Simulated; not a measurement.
# Charge state +3 of Al_i (6-fold void) in AlN (F-43m)

Wanted: the geometry of Al_i (6-fold void) at charge +3 in AlN (F-43m), and the states that it brings. We take a cell of 54 host atoms with 1 Al put in.

Main program and level: unnamed code; plane-wave PAW DFT, r2SCAN; relaxation and single points of a defect supercell at fixed charge in a uniform background.

## 1. The starting structure

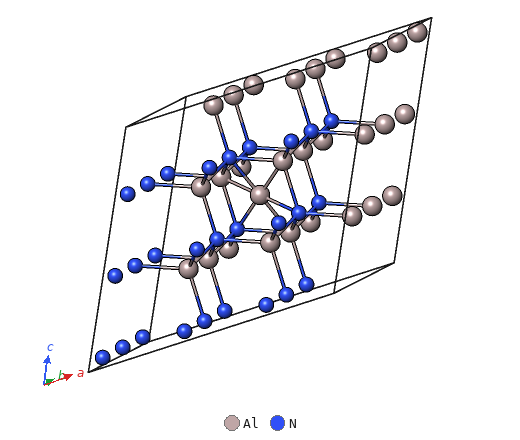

Start, viewed slightly off an axis; aluminium light grey, nitrogen blue. Bonds to atoms that aren't drawn are left out.

The cell holds 55 atoms: 28 Al and 27 N. Its edges and angles: a = 9.270 Å, b = 9.270 Å, c = 9.270 Å, α = 60.0°, β = 60.0°, γ = 60.0°. It derives from AlN (space group F-43m). Nearest the centre at fractional (0.875, 0.208, 0.208): Al55 at 0.00 Å, N2 at 1.81 Å, N40 at 1.81 Å, N44 at 1.81 Å, Al7 at 1.81 Å, Al3 at 1.81 Å, Al45 at 1.81 Å, Al1 at 2.84 Å. The cell carries charge +3.

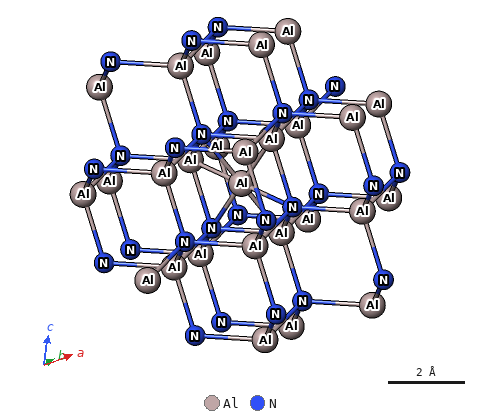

The atoms within 5 Å of the centre.

Coordinates:

```xyz
55
Lattice="0.0000 6.5546 6.5546 6.5546 0.0000 6.5546 6.5546 6.5546 0.0000" Properties=species:S:1:pos:R:3 pbc="T T T"
Al    0.0000    0.0000    0.0000
N     1.0924    1.0924    1.0924
Al    2.1849    2.1849    0.0000
N     3.2773    3.2773    1.0924
Al    4.3698    4.3698    0.0000
N     5.4622    5.4622    1.0924
Al    2.1849    0.0000    2.1849
N     3.2773    1.0924    3.2773
Al    4.3698    2.1849    2.1849
N     5.4622    3.2773    3.2773
Al    6.5546    4.3698    2.1849
N     7.6471    5.4622    3.2773
Al    4.3698    0.0000    4.3698
N     5.4622    1.0924    5.4622
Al    6.5546    2.1849    4.3698
N     7.6471    3.2773    5.4622
Al    8.7395    4.3698    4.3698
N     9.8320    5.4622    5.4622
Al    0.0000    2.1849    2.1849
N     1.0924    3.2773    3.2773
Al    2.1849    4.3698    2.1849
N     3.2773    5.4622    3.2773
Al    4.3698    6.5546    2.1849
N     5.4622    7.6471    3.2773
Al    2.1849    2.1849    4.3698
N     3.2773    3.2773    5.4622
Al    4.3698    4.3698    4.3698
N     5.4622    5.4622    5.4622
Al    6.5546    6.5546    4.3698
N     7.6471    7.6471    5.4622
Al    4.3698    2.1849    6.5546
N     5.4622    3.2773    7.6471
Al    6.5546    4.3698    6.5546
N     7.6471    5.4622    7.6471
Al    8.7395    6.5546    6.5546
N     9.8320    7.6471    7.6471
Al    0.0000    4.3698    4.3698
N     1.0924    5.4622    5.4622
Al    2.1849    6.5546    4.3698
N     3.2773    7.6471    5.4622
Al    4.3698    8.7395    4.3698
N     5.4622    9.8320    5.4622
Al    2.1849    4.3698    6.5546
N     3.2773    5.4622    7.6471
Al    4.3698    6.5546    6.5546
N     5.4622    7.6471    7.6471
Al    6.5546    8.7395    6.5546
N     7.6471    9.8320    7.6471
Al    4.3698    4.3698    8.7395
N     5.4622    5.4622    9.8320
Al    6.5546    6.5546    8.7395
N     7.6471    7.6471    9.8320
Al    8.7395    8.7395    8.7395
N     9.8320    9.8320    9.8320
Al    2.7311    7.1009    7.1009
```

The host's dielectric constants go in as inputs: 4.64 for the electrons alone, 8.52 with the ions, computed on the host (DFPT, PBEsol, on the r2SCAN cell), and a cell off the functional's own equilibrium shifts the ionic part.

The cell's shortest repeat is 9.3 Å.

## 2. Relaxation, r2SCAN

Each atom starts 0.05 Å or so off its site in a random direction: a symmetric start keeps its symmetry, and would miss off-centre moves and Jahn–Teller distortions. Forces are taken at one point at (¼, ¼, ¼). The cell holds 3 electrons fewer than the neutral one, with a uniform background that keeps it neutral on the whole.

Contents of qp3.relax/input.yaml:

```yaml
crystal:
  lattice:
    - [0.0, 2.18487925, 2.18487925]
    - [2.18487925, 0.0, 2.18487925]
    - [2.18487925, 2.18487925, 0.0]
  atoms:
    - { symbol: Al, position: [0.0, 0.0, 0.0] }
    - { symbol: "N", position: [0.25, 0.25, 0.25] }
  supercell: [3, 3, 3]
  defects:
    - { interstitial: { symbol: Al, position: [0.875, 0.208333, 0.208333] } }
total_charge: 3
basis:
  ecutwfc: 500
  xc_grid: 2
hamiltonian:
  xc: r2scan
kpoints:
  mp_grid: { grid: [1, 1, 1], shift: [0.25, 0.25, 0.25] }
scf:
  occupations: { method: fixed }
  max_iter: 60
output:
  forces: true
  charged_corrections: { epsilon: 4.64, static_epsilon: 8.52 }
relax:
  f_tol: 0.02
  max_steps: 80
  random_displacement: { amplitude: 0.05, seed: 7008 }
checkpoint:
  write: "../qp3.relax.run"
  compress: false
  write_wavefunctions: true
  write_every: 100000
```

Launch:

```sh
> dft run input.yaml --threads 4 --pin off --max-ram 7536MiB --backend cpu --events-out ev --progress --plain --runs-dir out
```

Numbers of over 12 decimals in the logs are rounded to 6 here.

The log of the run:

```text
[... repeated set-up lines and file paths are left out, and long positions are rounded to six places ...]
Engine: dft, aarch64-unknown-linux-gnu
Pseudopotentials: kind: paw
Pseudopotential: Al, paw, valence charge 3, recommended cutoff 500 eV (meta_gga), Al.paw
Pseudopotential: N, paw, valence charge 5, recommended cutoff 500 eV (meta_gga), N.paw
Functional definition: r2SCAN
  parameter k0 = 0.174
  parameter k1 = 0.065
  parameter a1 = 4.9479
  exchange = r2scan_x(k0 = k0, k1 = k1, a1 = a1)
  correlation = r2scan_c
Crystal: 55 atoms, lattice volume = 563.217 Å³
Basis set: ecut = 500 eV, 14331 PW (Γ), exchange–correlation on 144×144×144 points (8 copies of the dense FFT grid, shifted against one another)
Bands: 163, of which v1, the nominal top of the filled ones, is band 108 counted from 1 (107 counted from 0)
Symmetry: 1 space group operations
k-points: 1
Non-local potential: Al, projectors of the file, l = 0: 2, l = 1: 2, l = 2: 1
Non-local potential: N, projectors of the file, l = 0: 2, l = 1: 2, l = 2: 1
PAW form: soft (Blöchl's): semilocal exchange-correlation on the pseudo side does not see the compensation charge
PAW frozen core: Al, regenerated for the run's functional (the file was generated under x = pbe(κ = 0.804, μ = 0.219515), c = pbe(β = 0.066725))
PAW frozen core: N, regenerated for the run's functional (the file was generated under x = pbe(κ = 0.804, μ = 0.219515), c = pbe(β = 0.066725))
PAW one-centre angular grid: Al, 302 points (default); XC on 160 Gauss nodes
PAW one-centre angular grid: N, 302 points (default); XC on 160 Gauss nodes
Initial density: superposition of atomic densities (neutral atoms scaled as one to the charged cell's electrons: chi_scale 0, normalization atom), corrected by the library's trained network
Initial wavefunctions: pseudopotential atomic-orbital guess
Functional: x = r2scan, c = r2scan; τ floored in thin density (d = 2e-4 eV/Å³)
SCF iter   1: F=—  HF=-25614.817453 eV  |F-HF|=—  |Δ(HF+E_count)|=         —  Δρ=2.77e-2  dr2=7.23e0  dr2_τ=5.47e0  ethr=1.77e-3  ⟨swp⟩=5.0  Hψ=569  notcnv=0  defer=52
preconditioner: auto → Resta (q_TF=auto, 2.326 Å⁻¹)  ε∞=3.6  [insulator: Δε(μ)=2.886 eV  Ē_g=14.336 eV  n_scr=112 (ndim 8)  ℏωp=23.0 eV  f_vac=0.000  ε∞_Penn≈3.6]
SCF iter   2: F=—  HF=-25614.945905 eV  |F-HF|=—  |Δ(HF+E_count)|=   1.28e-1  Δρ=9.40e-3  dr2=6.57e-1  dr2_τ=1.06e-1  ethr=1.77e-3  ⟨swp⟩=3.0  Hψ=284  notcnv=0  defer=53
SCF iter   3: F=—  HF=-25614.897222 eV  |F-HF|=—  |Δ(HF+E_count)|=   4.87e-2  Δρ=4.40e-3  dr2=1.02e-1  dr2_τ=4.67e-3  ethr=3.04e-4  ⟨swp⟩=4.0  Hψ=282  notcnv=0  defer=53
SCF iter   4: F=—  HF=-25614.886332 eV  |F-HF|=—  |Δ(HF+E_count)|=   1.09e-2  Δρ=8.31e-4  dr2=3.48e-3  dr2_τ=5.09e-4  ethr=4.72e-5  ⟨swp⟩=3.0  Hψ=224  notcnv=0  defer=53
SCF iter   5: F=—  HF=-25614.886406 eV  |F-HF|=—  |Δ(HF+E_count)|=   7.35e-5  Δρ=3.28e-4  dr2=5.97e-4  dr2_τ=9.08e-5  ethr=1.61e-6  ⟨swp⟩=2.0  Hψ=266  notcnv=0  defer=53
SCF iter   6: F=—  HF=-25614.886383 eV  |F-HF|=—  |Δ(HF+E_count)|=   2.26e-5  Δρ=1.13e-4  dr2=6.51e-5  dr2_τ=1.06e-5  ethr=2.76e-7  ⟨swp⟩=2.0  Hψ=217  notcnv=0  defer=53
SCF iter   7: F=-25614.886388 eV  HF=-25614.886387 eV  |F-HF|=3.39e-7  |Δ(HF+E_count)|=   4.17e-6  Δρ=2.42e-5  dr2=2.40e-6  dr2_τ=3.06e-7  ethr=4.63e-9  ⟨swp⟩=4.0  Hψ=488  notcnv=0
SCF 1 converged in 7 iterations: F = -25614.886388 eV  dr2 = 2.40e-6
  greatest PAW one-centre occupation: 0.808 electrons in one spin orbital (limit 2), on the N atom at site 43 (counted from 0), in its partial waves of l = 0
relax step   1: F+E_penalty+E_count = -25614.88638778 eV  Δ(F+E_penalty+E_count) = +0.000e0 eV  max|allowed force component| = 1.779e1 eV/Å  Δτ_max = 0.0000 Å  (7 SCF iters, dr2 threshold 1.00e-5 eV, accepted)
[... the SCF cycles and remarks between the steps are left out from here to the last step ...]
relax step   2: F+E_penalty+E_count = -25623.81239243 eV  Δ(F+E_penalty+E_count) = -8.926e0 eV  max|allowed force component| = 8.514e0 eV/Å  Δτ_max = 0.1949 Å  (6 SCF iters, dr2 threshold 1.00e-4 eV, accepted)
relax step   3: F+E_penalty+E_count = -25627.20709416 eV  Δ(F+E_penalty+E_count) = -3.395e0 eV  max|allowed force component| = 1.405e0 eV/Å  Δτ_max = 0.1971 Å  (6 SCF iters, dr2 threshold 1.00e-4 eV, accepted)
relax step   4: F+E_penalty+E_count = -25628.06837261 eV  Δ(F+E_penalty+E_count) = -8.613e-1 eV  max|allowed force component| = 2.149e0 eV/Å  Δτ_max = 0.2000 Å  (5 SCF iters, dr2 threshold 1.00e-4 eV, accepted)
relax step   5: F+E_penalty+E_count = -25628.93654188 eV  Δ(F+E_penalty+E_count) = -8.682e-1 eV  max|allowed force component| = 2.280e0 eV/Å  Δτ_max = 0.2000 Å  (5 SCF iters, dr2 threshold 1.00e-4 eV, accepted)
relax step   6: F+E_penalty+E_count = -25629.83406540 eV  Δ(F+E_penalty+E_count) = -8.975e-1 eV  max|allowed force component| = 1.761e0 eV/Å  Δτ_max = 0.2000 Å  (5 SCF iters, dr2 threshold 1.00e-4 eV, accepted)
relax step   7: F+E_penalty+E_count = -25630.37628516 eV  Δ(F+E_penalty+E_count) = -5.422e-1 eV  max|allowed force component| = 3.839e-1 eV/Å  Δτ_max = 0.2000 Å  (5 SCF iters, dr2 threshold 1.00e-4 eV, accepted)
relax step   8: F+E_penalty+E_count = -25630.37131612 eV  Δ(F+E_penalty+E_count) = +4.969e-3 eV  max|allowed force component| = 1.493e-1 eV/Å  Δτ_max = 0.0426 Å  (5 SCF iters, dr2 threshold 9.21e-6 eV, rejected (line search))
relax step   9: F+E_penalty+E_count = -25630.39446964 eV  Δ(F+E_penalty+E_count) = -1.818e-2 eV  max|allowed force component| = 1.178e-1 eV/Å  Δτ_max = 0.0207 Å  (7 SCF iters, accepted)
relax step  10: F+E_penalty+E_count = -25630.40407380 eV  Δ(F+E_penalty+E_count) = -9.604e-3 eV  max|allowed force component| = 2.057e-2 eV/Å  Δτ_max = 0.0278 Å  (6 SCF iters, dr2 threshold 8.68e-7 eV, accepted)
relax step  11: F+E_penalty+E_count = -25630.40340903 eV  Δ(F+E_penalty+E_count) = +6.648e-4 eV  max|allowed force component| = 4.508e-2 eV/Å  Δτ_max = 0.0074 Å  (6 SCF iters, rejected (line search))
SCF iter   1: F=—  HF=-25630.404894 eV  |F-HF|=—  |Δ(HF+E_count)|=         —  Δρ=3.35e-4  dr2=7.96e-4  dr2_τ=2.24e-3  ethr=3.32e-6  ⟨swp⟩=4.0  Hψ=323  notcnv=0  defer=53
SCF iter   2: F=—  HF=-25630.404677 eV  |F-HF|=—  |Δ(HF+E_count)|=   2.17e-4  Δρ=1.79e-4  dr2=2.18e-4  dr2_τ=4.14e-6  ethr=3.68e-7  ⟨swp⟩=2.0  Hψ=261  notcnv=0  defer=52
SCF iter   3: F=—  HF=-25630.404605 eV  |F-HF|=—  |Δ(HF+E_count)|=   7.20e-5  Δρ=5.22e-5  dr2=1.20e-5  dr2_τ=2.91e-6  ethr=1.01e-7  ⟨swp⟩=2.0  Hψ=209  notcnv=0  defer=51
SCF iter   4: F=—  HF=-25630.404378 eV  |F-HF|=—  |Δ(HF+E_count)|=   2.27e-4  Δρ=1.68e-5  dr2=1.08e-6  dr2_τ=1.01e-7  ethr=5.55e-9  ⟨swp⟩=2.0  Hψ=219  notcnv=0  defer=51
SCF iter   5: F=-25630.404378 eV  HF=-25630.404378 eV  |F-HF|=1.31e-8  |Δ(HF+E_count)|=   4.65e-7  Δρ=3.89e-6  dr2=8.64e-8  dr2_τ=8.88e-9  ethr=4.63e-11  ⟨swp⟩=2.0  Hψ=491  notcnv=0
SCF 12 converged in 5 iterations: F = -25630.404378 eV  dr2 = 8.64e-8
relax step  12: F+E_penalty+E_count = -25630.40437817 eV  Δ(F+E_penalty+E_count) = -3.044e-4 eV  max|allowed force component| = 8.449e-3 eV/Å  Δτ_max = 0.0036 Å  (5 SCF iters, accepted)
NSCF: frozen V_eff on 1 k-points
the band table was solved once a step of the walk had ended and its energy, with any forces and stress, was formed, with the checks that follow a solve (984 applications of the Hamiltonian). They found nothing against the state; [...]
iter 1 solved again at ethr=4.01e-11 eV; its pass at ethr=3.10e-3 eV (dr2=8.66e-8 eV) is discarded
SCF iter   1: F=—  HF=-25630.404378 eV  |F-HF|=—  |Δ(HF+E_count)|=         —  Δρ=3.89e-6  dr2=8.66e-8  dr2_τ=8.89e-9  ethr=4.01e-11  ⟨swp⟩=1.0  Hψ=455  notcnv=0
SCF iter   2: F=-25630.404378 eV  HF=-25630.404378 eV  |F-HF|=5.23e-9  |Δ(HF+E_count)|=   1.30e-9  Δρ=2.08e-6  dr2=2.42e-8  dr2_τ=1.21e-9  ethr=4.01e-11  ⟨swp⟩=3.0  Hψ=383  notcnv=0
SCF 13 converged in 2 iterations: F = -25630.404378 eV  dr2 = 2.42e-8
NSCF: frozen V_eff on 1 k-points
the band table was solved once a step of the walk had ended and its energy, with any forces and stress, was formed, with the checks that follow a solve (653 applications of the Hamiltonian). They found nothing against the state; [...]
SCF converged after 2 iterations
Free energy (F): -25630.404378 eV
Harris-Foulkes:  -25630.404378 eV  (|F-HF|=5.23e-9)
Internal energy: -25630.404378 eV  (E = F + TS)
E sigma→0 (E₀):  -25630.404378 eV
Fermi energy:    7.016074 eV
--- Per-component energies (eV) ---
  E_band       = 349.351243
  E_kinetic    = 4346.183502
  E_local      = -6044.380492  (includes V_loc(G=0)·N_el)
  E_nonlocal   = 1470.598129
  E_hartree    = 2130.968149
  E_xc         = -2685.004778
  E_vxc        = -3218.436736  (∫ρ·V_xc dr)
  E_paw        = -16739.997003  (= ΣΔE_a)
  E_vpaw       = -638.786141  (= ΣTr[D̂ρ^β])
  E_aug_tail   = 0.000442  (compensation charges beyond the density's cutoff)
  E_vtau       = 172.236257  (kinetic-family band-sum trace: ∫τ·v_τ [+ j·A + Jᵃ·Aᵃ] dr)
  E_ewald      = -8106.291058
  E_core_change = -2.481269  (= ΣΔE_core)
  E_smearing   = -0.000000  (= −TS)
  E_closure    = -0.000000  (closes the sum)
  E_deformation_potential = 52.921608  (in the stress; not in F)
  Σ components = -25630.404378   (vs F -25630.404378, Δ=0.00e0)
--- Forces (eV/Å), atoms counted from 1 ---
  atom   1  Al     0.00085283    -0.00245993    -0.00074501
  atom   2  N     -0.00013175     0.00122715     0.00129235
  atom   3  Al     0.00042554     0.00206543     0.00105249
  [... 3 atoms left out ...]
  atom   7  Al    -0.00101611    -0.00035827     0.00251779
  [... 30 atoms left out ...]
  atom  38  N      0.00912710     0.00920745     0.00943259
  atom  39  Al    -0.00137813    -0.00228839     0.00142846
  atom  40  N      0.00021811    -0.00006139     0.00091843
  [... 3 atoms left out ...]
  atom  44  N      0.00087895     0.00037898     0.00102303
  atom  45  Al     0.00225666     0.00002302    -0.00005211
  [... 9 atoms left out ...]
  atom  55  Al    -0.00660728    -0.00628338    -0.00692549
  max |Σ_I F_I| component: 8.52e-2 eV/Å
--- Charged-cell corrections in eV (Makov–Payne, q = +3.000 e, ε = 8.520) ---
  F (periodic)     = -25630.404378  (uncorrected; the corrections below are reported, never added to it)
  E_corr1          = +2.659943  (monopole, q²α_M/2εL)
  F Makov-Payne    = -25627.744435  (F + E_corr1; no measured alignment; for a localised charge, not one spread in a band: unchecked)
  no potential alignment in this run, which stands beside a crystal: run the host's input off dft write-host-input, and read the two finished runs by dft place-levels (neither reads a slab, a wire or a sheet, whose cell leaves a vacuum)
--- Band table (eV) ---
  k-point 0: bands = ["-9.3736", "-8.3152", "-7.9828", "-7.9826", [... 155 left out ...] "18.1877", "18.6516", "18.8638", "18.8638"]
--- Relaxed structure (12 steps of the walk, 10 accepted, 0 SCFs on fresh bases) ---
  F+E_penalty+E_count = -25630.40437817 eV   max|allowed force component| = 8.449e-3 eV/Å
  atoms:
    - { symbol: Al, position: [0.017197, -0.016433, -0.016728] }
    - { symbol: N, position: [0.073191, 0.087801, 0.087505] }
    - { symbol: Al, position: [0.017982, -0.016356, 0.350968] }
    [... 3 atoms left out ...]
    - { symbol: Al, position: [0.017975, 0.351263, -0.016647] }
    [... 30 atoms left out ...]
    - { symbol: N, position: [0.754333, 0.087616, 0.087323] }
    - { symbol: Al, position: [0.650283, -0.016438, 0.350187] }
    - { symbol: N, position: [0.754514, 0.087795, 0.406196] }
    [... 3 atoms left out ...]
    - { symbol: N, position: [0.754517, 0.406479, 0.087503] }
    - { symbol: Al, position: [0.650366, 0.351267, 0.350965] }
    [... 9 atoms left out ...]
    - { symbol: Al, position: [0.834217, 0.167503, 0.167219] }
```

Run time: 90 s. Hardware: 4 threads of Arm Neoverse V1, shared host; peak memory 1.2 GiB; 5.7 min of CPU time.

The steps of the relaxation:

```
step  energy less that of the first step (eV)  largest force component (eV/Å)
   1                                   0.0000                         17.7877
   2                                  -8.9260                          8.5141
   3                                 -12.3207                          1.4052
   4                                 -13.1820                          2.1488
   5                                 -14.0502                          2.2800
   6                                 -14.9477                          1.7614
   7                                 -15.4899                          0.3839
   8                                 -15.4849                          0.1493
   9                                 -15.5081                          0.1178
  10                                 -15.5177                          0.0206
  11                                 -15.5170                          0.0451
  12                                 -15.5180                          0.0084
```

Relaxation steps 8, 11 were tried and not accepted.

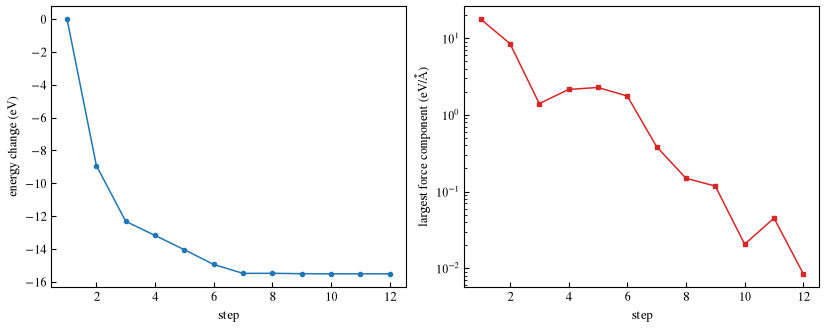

Energy and largest force along the relaxation.

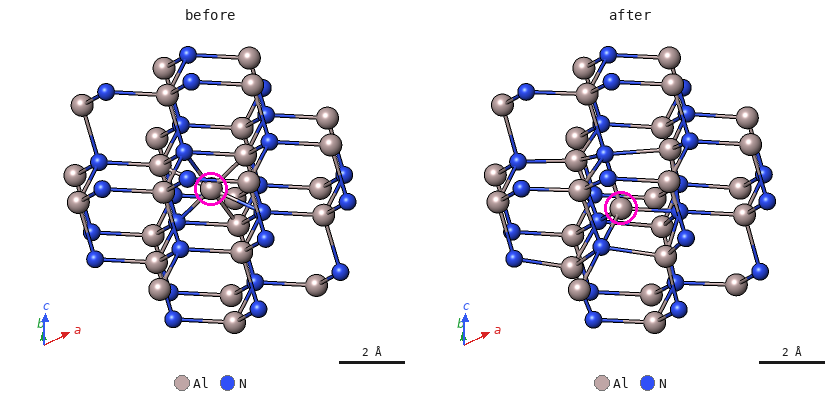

Before and after: the atoms that start within 5 Å of the centre. Al55, which moves most, is ringed if it is among them.

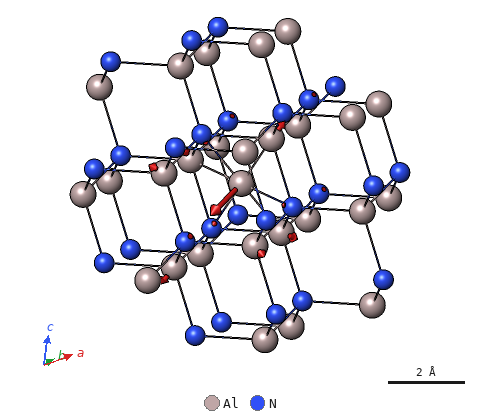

Displacements in the relaxation from the typed sites near the centre, exaggerated, the mean shift taken out; the longest in the cell stands for 0.93 Å.

The atoms that moved most (Å, from the sites as typed, ahead of the random displacement, the mean shift of all atoms taken out):

```csv
atom,dx,dy,dz,length
Al55,-0.535,-0.535,-0.535,0.927
Al45,0.235,0.010,0.010,0.236
Al3,0.010,0.235,0.010,0.236
Al7,0.010,0.010,0.235,0.235
Al39,0.005,0.005,-0.216,0.216
Al43,0.005,-0.215,0.005,0.215
Al1,-0.215,0.005,0.005,0.215
N38,0.056,0.056,0.056,0.097
```

The largest force component ends at 0.0084 eV/Å, within the tolerance of 0.02 eV/Å. The energy fell by 15.52 eV, counted from the randomly displaced start.

Neighbours of Al55 at the end:

```
atom  distance (Å)
  N2         1.809
 N44         1.809
 N40         1.809
 N38         1.814
Al45         2.409
 Al3         2.409
 Al7         2.409
Al39         2.411
Al43         2.411
 Al1         2.411
```

(Part 1 of 2 ends here.)

[Logs are printed without paths, hosts, clocks, repeated set-up lines and the standing remarks that a program may print on its own settings, such as how far it seeks lower states.]

[Hosts, paths, dates, database ids (printed as entryN), source tags and the programs' standing remarks are cut or masked in the printed files.]

[A defect's name tells the site on which it was built; relaxed atoms can leave that site.]

[For some hosts the program warned that the k-mesh of the response run may be too coarse for force constants and the static dielectric constant; such warnings are not shown here.]
